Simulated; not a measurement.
**BHO (singlet): wave-function methods side by side at distance B1–H3 = 1.276 Å, 6-31G**

How much of the correlation energy of BHO (singlet) does each wave-function method recover here?

Computed with an electronic-structure code, Gaussian basis. Level: 6-31G, core rule «outside noble gas», up to 2 orbitals frozen.

Plan: UHF; CCSD(T) on RHF; BCCD(T) on RHF; CISD; CCSDT(Q) on RHF; CISDTQ; CCSDTQ on RHF; CASSCF and MRCISD+Q, 2 electrons in 2 orbitals; CASSCF and NEVPT2, 2 electrons in 2 orbitals; CASSCF and MRCISD+Q, 10 electrons in 9 orbitals; CASSCF and NEVPT2, 10 electrons in 9 orbitals; Full CI.

27 further runs of the same task are left out: 4 for a known fault of the program, 2 for a mislabelled method, 16 that didn't finish, 5 set aside as unsound or not needed.

## Step 1: The system

The geometry derives from a PBE0/def2-TZVP stationary point (not a proven minimum). One bond is set to the value named and the two fragments are kept rigid.

3 atoms, charge 0, spin multiplicity 1.

Atoms are counted from 1 here; the program's logs count them from 0.

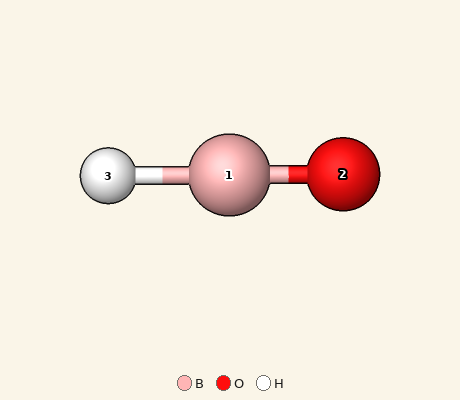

The structure; boron pink, oxygen red, hydrogen white; atoms are numbered from 1 in the order of the file.

In the tables R marks a restricted determinant and U an unrestricted one; 'valence' is the active space of 10 electrons in 9 orbitals; 'pair' is the active space of 2 electrons in 2 orbitals; energies count from the table's Hartree-Fock row.

## Step 2: UHF

File in.yaml:

```yaml
crystal:
  periodic: [false, false, false]
  atoms:
    - {symbol: B, position_ang: [0.000000, 0.000000, -0.026013]}
    - {symbol: O, position_ang: [0.000000, 0.000000, -1.223974]}
    - {symbol: H, position_ang: [0.000000, 0.000000, 1.249987]}
basis:
  gaussian: {orbitals: 6-31G}
magnetization: {spin_polarized: true, initial_magnetization: 0}
hamiltonian: {xc: hf}
output: {orbitals: {seedname: orbitals}}
```

Run with:

```console
> dft run in.yaml --threads 1 --pin off --events-out ev --progress --plain --max-ram 2393MiB
```

Log:

```text
Functional definition: HF
  name "HF"
  cite "Fock, Z. Phys. 61, 126 (1930) doi:10.1007/BF01340294"
  parent pbe
  exchange = exact_x
  correlation = 0
233 factors; integrals over basis functions are off by at most 2.2e-4 eV
mean field evaluation 1: about -2720.4527 eV, gradient 2.8e1 eV
mean field evaluation 2: about -2720.4569 eV, gradient 2.9e1 eV
mean field evaluation 4: about -2724.1563 eV, gradient 1.4e0 eV
mean field evaluation 8: about -2724.1804 eV, gradient 8.7e-5 eV
mean field -2724.18043347 eV, -100.1117844141 hartree, gradient 2.1e-5 eV, S^2 0.000000; 0 other end points of the search recorded, 0 dependent functions left out
reference -2724.18043347 eV, -100.1117844141 hartree; 7, 7 occupied and 13, 13 virtual orbitals, 233 factors
Total energy: -2724.18043347 eV, -100.1117844141 hartree
```

It took 0.09 s on 1 thread of Arm Neoverse V1, shared host.

From the report: ⟨S²⟩ of the determinant 0.000 (pure singlet: 0.00).

The unrestricted search falls back on the restricted solution.

## Step 3: CCSD(T) on RHF

in.yaml: that of step 2 with these lines changed.

```diff
@@ -8,4 +8,3 @@
   gaussian: {orbitals: 6-31G}
-magnetization: {spin_polarized: true, initial_magnetization: 0}
-hamiltonian: {xc: hf}
-output: {orbitals: {seedname: orbitals}}
+magnetization: {spin_polarized: false}
+correlation: {method: ccsd_t, electrons: outside_noble_gas}
```

The command is unchanged.

Log, cut to the lines that bear on the results:

```text
Functional definition: HF
  name "HF"
  cite "Fock, Z. Phys. 61, 126 (1930) doi:10.1007/BF01340294"
  parent pbe
[...]
233 factors; integrals over basis functions are off by at most 2.2e-4 eV
[...]
mean field -2724.18043347 eV, -100.1117844141 hartree, gradient 1.3e-6 eV, S^2 0.000000; 0 other end points of the search recorded, 0 dependent functions left out
2 core orbitals not correlated: weight in the atoms' cores, before any rotation towards them, 1.000 or more for the frozen orbitals, at most 0.000 for the correlated occupied ones
reference -2724.18043347 eV, -100.1117844141 hartree; 5, 5 occupied and 13, 13 virtual orbitals, 233 factors
second order -5.27733932 eV of doubles, -0.00000000 eV of singles
cycle   1  -4.95392897 eV  change    3.2e-1 eV  update   1.1e-1
[...]
cycle   9  -5.32444869 eV  change   -1.5e-6 eV  update   8.3e-6
perturbative correction -0.18308051 eV, -0.0067280848 hartree
Total energy: -2729.68796267 eV, -100.3141823792 hartree
```

Run time: 0.18 s. Hardware: 1 thread of Arm Neoverse V1, shared host.

From the report: correlation -5.5075 eV; T1 0.024; largest double amplitude 0.08.

## Step 4: BCCD(T) on RHF

in.yaml: that of step 3 with these lines changed.

```diff
@@ -9,2 +9,2 @@
 magnetization: {spin_polarized: false}
-correlation: {method: ccsd_t, electrons: outside_noble_gas}
+correlation: {method: bccd_t, electrons: outside_noble_gas}
```

The command is unchanged.

Log, cut to the lines that bear on the results:

```text
Functional definition: HF
  name "HF"
  cite "Fock, Z. Phys. 61, 126 (1930) doi:10.1007/BF01340294"
  parent pbe
[...]
233 factors; integrals over basis functions are off by at most 2.2e-4 eV
[...]
mean field -2724.18043347 eV, -100.1117844141 hartree, gradient 1.3e-6 eV, S^2 0.000000; 0 other end points of the search recorded, 0 dependent functions left out
2 core orbitals not correlated: weight in the atoms' cores, before any rotation towards them, 1.000 or more for the frozen orbitals, at most 0.000 for the correlated occupied ones
reference -2724.18043347 eV, -100.1117844141 hartree; 5, 5 occupied and 13, 13 virtual orbitals, 233 factors
second order -5.27733932 eV of doubles, -0.00000000 eV of singles
cycle   1  -4.90429308 eV  change    3.7e-1 eV  update   1.1e-1
[...]
cycle  10  -5.27836977 eV  change    3.7e-6 eV  update   2.7e-6
perturbative correction -0.23251803 eV, -0.0085448799 hartree
Total energy: -2729.69132127 eV, -100.3143058054 hartree
```

Run time: 0.21 s. Hardware: 1 thread of Arm Neoverse V1, shared host.

From the report: correlation -5.5109 eV; largest double amplitude 0.08.

## Step 5: CISD

in.yaml: that of step 4 with these lines changed.

```diff
@@ -8,3 +8,2 @@
   gaussian: {orbitals: 6-31G}
-magnetization: {spin_polarized: false}
-correlation: {method: bccd_t, electrons: outside_noble_gas}
+correlation: {active_space: {ras: {orbitals: [5, 0, 13], electrons: 10, max_holes: 2, max_particles: 2}, fixed_orbitals: true}}
```

The command is unchanged.

Log:

```text
Functional definition: HF
  name "HF"
  cite "Fock, Z. Phys. 61, 126 (1930) doi:10.1007/BF01340294"
  parent pbe
  exchange = exact_x
  correlation = 0
233 factors; integrals over basis functions are off by at most 2.2e-4 eV
mean field evaluation 1: about -2720.4527 eV, gradient 4.0e1 eV
mean field evaluation 2: about -2720.4569 eV, gradient 4.0e1 eV
mean field evaluation 4: about -2724.1563 eV, gradient 1.9e0 eV
mean field evaluation 8: about -2724.1804 eV, gradient 8.7e-5 eV
mean field -2724.18043347 eV, -100.1117844141 hartree, gradient 1.3e-6 eV, S^2 0.000000; 0 other end points of the search recorded, 0 dependent functions left out
reference -2724.18043347 eV, -100.1117844141 hartree; 7, 7 occupied and 13, 13 virtual orbitals, 233 factors
state -2729.17530495 eV, -100.2953425553 hartree
Total energy: -2729.17530495 eV, -100.2953425553 hartree
```

Wall time 0.45 s (1 thread of Arm Neoverse V1, shared host).

From the report: 1,764 determinants.

## Step 6: CCSDT(Q) on RHF

in.yaml: that of step 5 with these lines changed.

```diff
@@ -8,2 +8,3 @@
   gaussian: {orbitals: 6-31G}
-correlation: {active_space: {ras: {orbitals: [5, 0, 13], electrons: 10, max_holes: 2, max_particles: 2}, fixed_orbitals: true}}
+magnetization: {spin_polarized: false}
+correlation: {method: ccsdt_q, electrons: outside_noble_gas}
```

Same command.

Log, cut to the lines that bear on the results:

```text
Functional definition: HF
  name "HF"
  cite "Fock, Z. Phys. 61, 126 (1930) doi:10.1007/BF01340294"
  parent pbe
[...]
385 factors; integrals over basis functions are off by at most 1.3e-7 eV
[...]
mean field -2724.18054182 eV, -100.1117883959 hartree, gradient 1.3e-6 eV, S^2 0.000000; 0 other end points of the search recorded, 0 dependent functions left out
2 core orbitals not correlated: weight in the atoms' cores, before any rotation towards them, 1.000 or more for the frozen orbitals, at most 0.000 for the correlated occupied ones
reference -2724.18054182 eV, -100.1117883959 hartree; 5, 5 occupied and 13, 13 virtual orbitals, 385 factors
second order -5.27740713 eV of doubles, -0.00000000 eV of singles
cycle   1  -4.95396550 eV  change    3.2e-1 eV  update   1.2e-1
[...]
cycle  14  -5.52367391 eV  change   -4.9e-7 eV  update   2.9e-7
perturbative correction -0.01834016 eV, -0.0006739884 hartree
Total energy: -2729.72255589 eV, -100.3154536565 hartree
```

It took 0.69 s on 1 thread of Arm Neoverse V1, shared host.

From the report: correlation -5.5420 eV; T1 0.020; largest double amplitude 0.09.

## Step 7: CISDTQ

in.yaml: that of step 6 with these lines changed.

```diff
@@ -8,3 +8,2 @@
   gaussian: {orbitals: 6-31G}
-magnetization: {spin_polarized: false}
-correlation: {method: ccsdt_q, electrons: outside_noble_gas}
+correlation: {active_space: {ras: {orbitals: [5, 0, 13], electrons: 10, max_holes: 4, max_particles: 4}, fixed_orbitals: true}}
```

Launched as before.

Log:

```text
Functional definition: HF
  name "HF"
  cite "Fock, Z. Phys. 61, 126 (1930) doi:10.1007/BF01340294"
  parent pbe
  exchange = exact_x
  correlation = 0
233 factors; integrals over basis functions are off by at most 2.2e-4 eV
mean field evaluation 1: about -2720.4527 eV, gradient 4.0e1 eV
mean field evaluation 2: about -2720.4569 eV, gradient 4.0e1 eV
mean field evaluation 4: about -2724.1563 eV, gradient 1.9e0 eV
mean field evaluation 8: about -2724.1804 eV, gradient 8.7e-5 eV
mean field -2724.18043347 eV, -100.1117844141 hartree, gradient 1.3e-6 eV, S^2 0.000000; 0 other end points of the search recorded, 0 dependent functions left out
reference -2724.18043347 eV, -100.1117844141 hartree; 7, 7 occupied and 13, 13 virtual orbitals, 233 factors
state -2729.68564889 eV, -100.3140973493 hartree
Total energy: -2729.68564889 eV, -100.3140973493 hartree
```

Wall time 2.3 s (1 thread of Arm Neoverse V1, shared host).

From the report: 276,306 determinants.

## Step 8: CCSDTQ on RHF

in.yaml: that of step 7 with these lines changed.

```diff
@@ -8,2 +8,3 @@
   gaussian: {orbitals: 6-31G}
-correlation: {active_space: {ras: {orbitals: [5, 0, 13], electrons: 10, max_holes: 4, max_particles: 4}, fixed_orbitals: true}}
+magnetization: {spin_polarized: false}
+correlation: {method: ccsdtq, electrons: outside_noble_gas}
```

Same command.

Log, cut to the lines that bear on the results:

```text
Functional definition: HF
  name "HF"
  cite "Fock, Z. Phys. 61, 126 (1930) doi:10.1007/BF01340294"
  parent pbe
[...]
385 factors; integrals over basis functions are off by at most 1.3e-7 eV
[...]
mean field -2724.18054182 eV, -100.1117883959 hartree, gradient 1.3e-6 eV, S^2 0.000000; 0 other end points of the search recorded, 0 dependent functions left out
2 core orbitals not correlated: weight in the atoms' cores, before any rotation towards them, 1.000 or more for the frozen orbitals, at most 0.000 for the correlated occupied ones
reference -2724.18054182 eV, -100.1117883959 hartree; 5, 5 occupied and 13, 13 virtual orbitals, 385 factors
second order -5.27740713 eV of doubles, -0.00000000 eV of singles
cycle   1  -4.95396559 eV  change    3.2e-1 eV  update   1.2e-1
[...]
cycle  15  -5.53804202 eV  change   -7.7e-8 eV  update   4.8e-7
Total energy: -2729.71858384 eV, -100.3153076865 hartree
```

Run time: 7 s. Hardware: 1 thread of Arm Neoverse V1, shared host.

From the report: correlation -5.5380 eV; T1 0.020; largest double amplitude 0.09.

[end of part 1 of 2]
